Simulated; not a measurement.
# Li₂MnF₆ seen along its three axes

Li₂MnF₆ (space group P4₂/mnm, No. 136), a = 4.579 Å and c = 8.792 Å. Cell and atoms were relaxed with PBEsol.

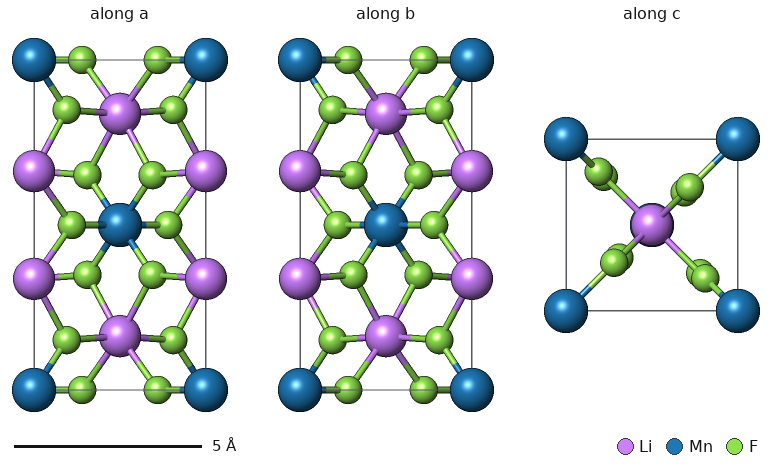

Down c the outline of the cell is a square, 4.58 Å on a side. The other two views show the cell's height c = 8.79 Å.

Atoms that lie behind one another merge in such a view: the 33 balls drawn show at 25 places down a, 25 places down b and 13 places down c.

The structure is taken as given: this run doesn't tell whether it is the form that the compound takes at room conditions.

Measured cost: 2 min on 4 threads of Arm Neoverse V1, shared host (cell relaxation, PBEsol, spin-polarised, Li2MnF6, 18 atoms, k-mesh 6×6×3, cutoff 420 eV).
